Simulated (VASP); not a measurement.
# Gap of Cu2O (Cuprite), level by level, part 6 of 6

Which functional reproduces the measured band gap of Cu2O (Cuprite), and what does it cost? The start is a cell from a database of measured crystal structures.

VASP 6.6.1, plane waves and PAW; the level of theory is named at each step.

So far, least gap on mesh and path (eV): step 2 (bands, level LDA) 0.545; step 6 (bands, level TB-mBJ) 0.800; step 7 (bands, level BLYP) 0.668; step 8 (bands, level AM05) 0.515; step 10 (bands, level HSE06) 2.05.

The database entry behind the starting cell differs from later determinations by our own check (0.1 to 0.3 % short, probably kX units), so it need not match the best structure at ambient conditions.

## 12. Bands with r2SCAN-EpsX, ε∞ used 9.052

This step: r2SCAN-EpsX, exact-exchange share 1/9.052; plane waves and PAW (Cu, O) (VASP 6.6.1).

Here the share of exact exchange is set to the inverse of the computed dielectric constant, since screening weakens exchange.

INCAR reads:

```
SYSTEM = Cu2O
PREC = Accurate
ENCUT = 520
EDIFF = 1E-06
NELM = 100
ISMEAR = 0
SIGMA = 0.02
LREAL = .FALSE.
ALGO = Normal
LHFCALC = .TRUE.
AEXX = 0.11
METAGGA = R2SCAN
LASPH = .TRUE.
NBANDS = 34
PRECFOCK = Fast
HFRCUT = -1
LORBIT = 11
LWAVE = .FALSE.
LCHARG = .FALSE.
KPAR = 2
```

POSCAR reads:

```
Cu2O
1.0
    4.2600000000      0.0000000000      0.0000000000
    0.0000000000      4.2600000000      0.0000000000
    0.0000000000      0.0000000000      4.2600000000
Cu O
4 2
Direct
    0.2500000000      0.2500000000      0.2500000000
    0.2500000000      0.7500000000      0.7500000000
    0.7500000000      0.7500000000      0.2500000000
    0.7500000000      0.2500000000      0.7500000000
    0.0000000000      0.0000000000      0.0000000000
    0.5000000000      0.5000000000      0.5000000000
```

KPOINTS reads:

```
Automatic mesh
0
Gamma
3 3 3
0 0 0
```

KPOINTS_OPT reads:

```
Line mode
6
Line-mode
Reciprocal
  0.00000000   0.00000000   0.00000000 GAMMA
  0.00000000   0.50000000   0.00000000 X

  0.00000000   0.50000000   0.00000000 X
  0.50000000   0.50000000   0.00000000 M

  0.50000000   0.50000000   0.00000000 M
  0.00000000   0.00000000   0.00000000 GAMMA

  0.00000000   0.00000000   0.00000000 GAMMA
  0.50000000   0.50000000   0.50000000 R

  0.50000000   0.50000000   0.50000000 R
  0.00000000   0.50000000   0.00000000 X

  0.50000000   0.50000000   0.00000000 M
  0.50000000   0.50000000   0.50000000 R
```

The projector-augmented-wave data sets are Cu and O (PBE family, release 64).

Launch:

```console
$ mpirun -np 8 vasp_std
```

Numbers of over 12 decimals in the logs are rounded to 6 here.

What it wrote:

```text
[banner, memory and clock lines left out]
running    8 mpi-ranks, on    1 nodes
[...]
[... a notice as in an earlier step ...]

 [... a notice as in an earlier step ...]

 LDA part: xc-table for (None), standard interpolation
 [... a notice as in an earlier step ...]

 found WAVECAR, reading the header
  number of bands has changed, file:    34 present:    36
  trying to continue reading WAVECAR, but it might fail
 POSCAR, INCAR and KPOINTS ok, starting setup
[...]
HFRCUT set to (new)   7.928079
 reading WAVECAR
 random initialization beyond band           34
 the WAVECAR file was read successfully
 initial charge from wavefunction
 entering main loop
       N       E                     dE             d eps       ncg     rms          rms(c)
DAV:   1    -0.580814810628E+02   -0.58081E+02   -0.25089E+00   368   0.277E+01    0.350E+00
DAV:   2    -0.578363790956E+02    0.24510E+00   -0.18097E+00   360   0.268E+01    0.877E-01
DAV:   3    -0.578558204952E+02   -0.19441E-01   -0.12778E-01   452   0.682E+00    0.341E-01
[...]
1 F= -.57858729E+02 E0= -.57858729E+02  d E =-.120335E-17
 Start KPOINTS_OPT (optional k-point list driver)
k-point batch [1-4\36]
       N       E                     dE             ncg
DAV:   1     0.236037593581E+04    0.11942E+04      288
DAV:   2     0.269225545708E+03   -0.20912E+04      292
DAV:   3    -0.907722252956E+02   -0.36000E+03      360
DAV:   4    -0.119173644076E+03   -0.28401E+02      404
DAV:   5    -0.119809904431E+03   -0.63626E+00      380
DAV:   6    -0.119818345812E+03   -0.84414E-02      408
DAV:   7    -0.119818593322E+03   -0.24751E-03      392
DAV:   8    -0.119818605955E+03   -0.12633E-04      352
DAV:   9    -0.119818606362E+03   -0.40698E-06      296
[...]
k-point batch [33-36\36]
       N       E                     dE             ncg
DAV:   1     0.230081039974E+04   -0.56220E+04      288
DAV:   2     0.237776861628E+03   -0.20630E+04      292
DAV:   3    -0.101606829434E+03   -0.33938E+03      360
DAV:   4    -0.127196724052E+03   -0.25590E+02      356
DAV:   5    -0.127660723312E+03   -0.46400E+00      324
DAV:   6    -0.127667591365E+03   -0.68681E-02      348
DAV:   7    -0.127667748625E+03   -0.15726E-03      392
DAV:   8    -0.127667753027E+03   -0.44020E-05      240
DAV:   9    -0.127667753291E+03   -0.26439E-06      192
```

It took 11 min on 8 MPI ranks of Intel Xeon Platinum 8488C (Sapphire Rapids), shared host; peak memory 1.4 GiB; 82 min of CPU time.

From OUTCAR (step 12):

```text
 POSITION                                       TOTAL-FORCE (eV/Angst)
 -----------------------------------------------------------------------------------
      1.06500      1.06500      1.06500        -0.000000      0.000000     -0.000000
      1.06500      3.19500      3.19500         0.000000      0.000000      0.000000
      3.19500      3.19500      1.06500         0.000000     -0.000000     -0.000000
      3.19500      1.06500      3.19500        -0.000000      0.000000      0.000000
      0.00000      0.00000      0.00000        -0.000000      0.000000      0.000000
      2.13000      2.13000      2.13000         0.000000      0.000000      0.000000
 -----------------------------------------------------------------------------------
    total drift:                                0.000403     -0.000040      0.000245

  FREE ENERGIE OF THE ION-ELECTRON SYSTEM (eV)
  ---------------------------------------------------
  free  energy   TOTEN  =       -57.8587293756 eV

  energy  without entropy=      -57.8587293756  energy(sigma->0) =      -57.85872938

[... 2 parts as in an earlier step ...]

[... 1 further part left out ...]
[key lines of the parts left out:]
E-fermi :   4.1284
```

The k-mesh is coarse for unscreened exact exchange, which converges slowly with it. The share of exact exchange rests on that dielectric constant; a constant that is too large makes it too small.

The electronic bands at the labelled points (eV, zero at the valence-band top; v1 is the highest filled band, c1 the lowest empty one):

| point | v4 | v3 | v2 | v1 | c1 | c2 | c3 | c4 |
| --- | --- | --- | --- | --- | --- | --- | --- | --- |
| Γ | -1.95 | 0.00 | 0.00 | 0.00 | 1.74 | 2.36 | 2.36 | 9.68 |
| X | -1.51 | -1.51 | -0.35 | -0.35 | 3.53 | 3.53 | 5.46 | 5.46 |
| M | -1.53 | -1.53 | -0.68 | -0.68 | 3.13 | 3.13 | 5.21 | 5.21 |
| Γ | -1.95 | 0.00 | 0.00 | 0.00 | 1.74 | 2.36 | 2.36 | 9.68 |
| R | -0.92 | -0.67 | -0.67 | -0.67 | 3.63 | 3.63 | 3.63 | 6.40 |
| X | -1.51 | -1.51 | -0.35 | -0.35 | 3.53 | 3.53 | 5.46 | 5.46 |
| jump to M | -1.53 | -1.53 | -0.68 | -0.68 | 3.13 | 3.13 | 5.21 | 5.21 |
| R | -0.92 | -0.67 | -0.67 | -0.67 | 3.63 | 3.63 | 3.63 | 6.40 |

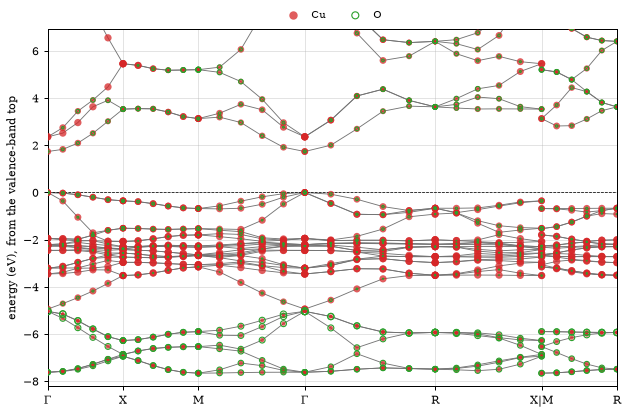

Electronic bands along the path; dots are coloured as in the legend, and their area grows with the weight.

The gap is 1.74 eV, direct at Γ. Against LDA that is +1.19 eV; this run took 18 times the core time, on fewer points of the path. The direct gap lies -0.43 eV from the measured 2.17 eV.

## 13. Bands with r2SCAN0

This step: r2SCAN0; plane waves and PAW (Cu, O) (VASP 6.6.1).

r2SCAN0 replaces a quarter of the r2SCAN exchange by unscreened exact exchange. A prediction first. If the gap is linear in the share of exact exchange, r2SCAN (0.77 eV at 0) and r2SCAN-EpsX (1.74 eV at 0.110) give a slope of 8.82 eV per unit share, so a share of 0.250 should give 2.97 eV.

Edit INCAR of step 12 so:

```diff
@@ -10,3 +10,3 @@
 LHFCALC = .TRUE.
-AEXX = 0.11
+AEXX = 0.25
 METAGGA = R2SCAN
```

POSCAR is that of step 12.

KPOINTS is that of step 12.

KPOINTS_OPT is that of step 12.

Launch:

```console
$ mpirun -np 8 vasp_std
```

What it wrote:

```text
[... set-up lines as in an earlier step ...]
 entering main loop
       N       E                     dE             d eps       ncg     rms          rms(c)
DAV:   1    -0.579797303881E+02   -0.57980E+02   -0.42377E+00   384   0.442E+01    0.448E+00
DAV:   2    -0.575771567663E+02    0.40257E+00   -0.24719E+00   388   0.328E+01    0.902E-01
DAV:   3    -0.576544765741E+02   -0.77320E-01   -0.27141E-01   456   0.663E+00    0.803E-01
DAV:   4    -0.576480943864E+02    0.63822E-02   -0.52744E-02   384   0.526E+00    0.355E-01
[...]
DAV:   8    -0.576501729511E+02    0.13214E-04   -0.87729E-05   336   0.229E-01    0.453E-02
DAV:   9    -0.576501766961E+02   -0.37450E-05   -0.35963E-05   444   0.542E-02    0.294E-02
DAV:  10    -0.576501757193E+02    0.97679E-06   -0.34635E-06   276   0.402E-02
   1 F= -.57650176E+02 E0= -.57650176E+02  d E =-.249234E-34
 Start KPOINTS_OPT (optional k-point list driver)
k-point batch [1-4\36]
       N       E                     dE             ncg
DAV:   1     0.240518197296E+04    0.12390E+04      288
DAV:   2     0.808850994377E+02   -0.23243E+04      288
DAV:   3    -0.325801634537E+03   -0.40669E+03      348
DAV:   4    -0.361599368537E+03   -0.35798E+02      400
DAV:   5    -0.362729595183E+03   -0.11302E+01      420
DAV:   6    -0.362743191048E+03   -0.13596E-01      432
DAV:   7    -0.362743489830E+03   -0.29878E-03      424
DAV:   8    -0.362743501350E+03   -0.11521E-04      304
DAV:   9    -0.362743502027E+03   -0.67664E-06      280
[...]
k-point batch [33-36\36]
       N       E                     dE             ncg
DAV:   1     0.234821546944E+04   -0.55746E+04      288
DAV:   2     0.326061960385E+02   -0.23156E+04      300
DAV:   3    -0.341037868133E+03   -0.37364E+03      356
DAV:   4    -0.370503254042E+03   -0.29465E+02      388
DAV:   5    -0.371154794881E+03   -0.65154E+00      332
DAV:   6    -0.371162966226E+03   -0.81713E-02      364
DAV:   7    -0.371163137776E+03   -0.17155E-03      384
DAV:   8    -0.371163142800E+03   -0.50246E-05      272
DAV:   9    -0.371163143055E+03   -0.25426E-06      200
```

It took 9.5 min on 8 MPI ranks; peak memory 1.4 GiB.

From OUTCAR (step 13):

```text
 POSITION                                       TOTAL-FORCE (eV/Angst)
 -----------------------------------------------------------------------------------
      1.06500      1.06500      1.06500         0.000000     -0.000000      0.000000
      1.06500      3.19500      3.19500         0.000000     -0.000000      0.000000
      3.19500      3.19500      1.06500        -0.000000      0.000000      0.000000
      3.19500      1.06500      3.19500        -0.000000      0.000000     -0.000000
      0.00000      0.00000      0.00000        -0.000000      0.000000     -0.000000
      2.13000      2.13000      2.13000        -0.000000      0.000000     -0.000000
 -----------------------------------------------------------------------------------
    total drift:                                0.000465      0.000057      0.000279

  FREE ENERGIE OF THE ION-ELECTRON SYSTEM (eV)
  ---------------------------------------------------
  free  energy   TOTEN  =       -57.6501757193 eV

  energy  without entropy=      -57.6501757193  energy(sigma->0) =      -57.65017572

[... 2 parts as in an earlier step ...]

[... 1 further part left out ...]
[key lines of the parts left out:]
E-fermi :   3.3920
```

Electronic bands along the path, in eV, zero at the valence-band top; v1 is the highest filled band, c1 the lowest empty one:

| point | v4 | v3 | v2 | v1 | c1 | c2 | c3 | c4 |
| --- | --- | --- | --- | --- | --- | --- | --- | --- |
| Γ | -2.33 | 0.00 | 0.00 | 0.00 | 3.01 | 3.50 | 3.50 | 11.24 |
| X | -1.79 | -1.79 | -0.32 | -0.32 | 4.85 | 4.85 | 6.68 | 6.68 |
| M | -1.81 | -1.81 | -0.70 | -0.70 | 4.37 | 4.37 | 6.55 | 6.55 |
| Γ | -2.33 | 0.00 | 0.00 | 0.00 | 3.01 | 3.50 | 3.50 | 11.24 |
| R | -0.90 | -0.75 | -0.75 | -0.75 | 4.81 | 4.81 | 4.81 | 7.89 |
| X | -1.79 | -1.79 | -0.32 | -0.32 | 4.85 | 4.85 | 6.68 | 6.68 |
| jump to M | -1.81 | -1.81 | -0.70 | -0.70 | 4.37 | 4.37 | 6.55 | 6.55 |
| R | -0.90 | -0.75 | -0.75 | -0.75 | 4.81 | 4.81 | 4.81 | 7.89 |

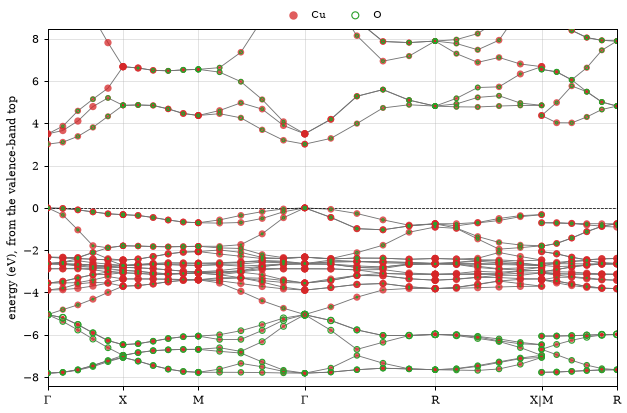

Electronic bands along the path; dots are coloured as in the legend, and their area grows with the weight.

The gap is 3.01 eV, direct at Γ. Against LDA that is +2.47 eV; this run took 15 times the core time, on fewer points of the path. The direct gap lies +0.84 eV from the measured 2.17 eV. The straight line predicted 2.97 eV, which is -0.04 eV off.

## 14. The ladder as a table

This step: ladder of functionals on one cell; plane waves and PAW (VASP 6.6.1).

Derived from the runs above.

A gap of 0 means none; cost is the wall time of each run, as given at its step, times its ranks, without the set-up around it. Results by level, by row:

| level | gap (eV) | least direct gap (eV) | pressure (GPa) | cost (core minutes) |
| --- | --- | --- | --- | --- |
| LDA | 0.545 | 0.546 | -6.79 | 5.08 |
| PBEsol | 0.504 | 0.504 | -2.07 | 5.75 |
| PBE | 0.539 | 0.539 | 4.43 | 5.33 |
| r2SCAN | 0.766 | 0.766 | 0.27 | 14.9 |
| TB-mBJ | 0.8 | 0.8 | - | 11.5 |
| BLYP | 0.668 | 0.669 | 10.05 | 6.67 |
| AM05 | 0.515 | 0.515 | -1.56 | 5.87 |
| HSE06 | 2.053 | 2.053 | - | 104 |
| r2SCAN-EpsX | 1.737 | 1.737 | - | 90.3 |
| r2SCAN0 | 3.014 | 3.014 | - | 75.7 |

## 15. Summary of results

```json
{"gap, LDA": "0.545 eV", "gap, PBEsol": "0.504 eV", "gap, PBE": "0.539 eV", "gap, r2SCAN": "0.766 eV", "gap, TB-mBJ": "0.800 eV", "gap, BLYP": "0.668 eV", "gap, AM05": "0.515 eV", "gap, HSE06": "2.05 eV", "gap, r2SCAN-EpsX": "1.74 eV", "gap, r2SCAN0": "3.01 eV"}
```

**Reading.** For Cu2O (Cuprite) the functional decides between a gap of 0.504 eV (PBEsol) and 3.01 eV (r2SCAN0), while across these levels the cost spans a factor of 20. The cheapest level whose direct gap lies within 0.15 eV of experiment (a bound picked here) is HSE06, at 104 core minutes. HSE06 moves the gap by +1.51 eV from PBE, at about 19 times the core time, though on fewer points of the path. On r2SCAN the gap grows with the share of exact exchange: 0.77 eV at none, 1.74 eV at 0.11, 3.01 eV at 0.25. TB-mBJ lands -1.25 eV from HSE06 at 11 % of its cost. All levels use one geometry and one mesh, kept coarse to afford the hybrids, so no gap here is fully converged. Costs come from a shared host, and the hybrids use PRECFOCK = Fast. These are single-particle gaps of a static lattice, without excitons or temperature.

Computed beside measured:

| quantity | measured | PBEsol | PBE | r2SCAN | TB-mBJ | HSE06 | r2SCAN-EpsX | r2SCAN0 |
| --- | --- | --- | --- | --- | --- | --- | --- | --- |
| band gap (direct gap) (eV) | 2.17 | 0.50 (-1.67 eV) | 0.54 (-1.63 eV) | 0.77 (-1.40 eV) | 0.80 (-1.37 eV) | 2.05 (-0.12 eV) | 1.74 (-0.43 eV) | 3.01 (+0.84 eV) |

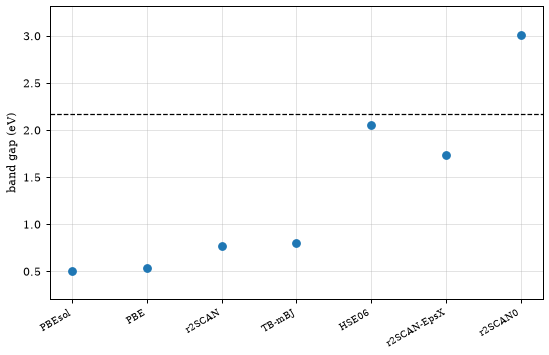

The band gap by level; the dashed line is the measured value.

Measured values from arxiv:2103.03167 (2021).

Verdict: For the band gap, of the levels listed nearest comes HSE06 (-0.12 eV, good agreement) and farthest PBEsol (-1.67 eV, a clear miss). Zero-point and thermal motion shift the measured gap.

[Lines on the potential files, build, host, timing and source positions are cut from VASP's logs without a mark.]

[Logs are printed without paths, hosts, clocks, repeated set-up lines and the standing remarks that a program may print on its own settings, such as how far it seeks lower states.]

[Hosts, paths, dates, database ids (printed as entryN), source tags and the programs' standing remarks are cut or masked in the printed files.]

[A measured line is paired with the nearest computed mode of its activity, which favours agreement.]

[In band tables of VASP the shares of atoms and orbitals are scaled to a sum of 1 inside the atoms' spheres.]
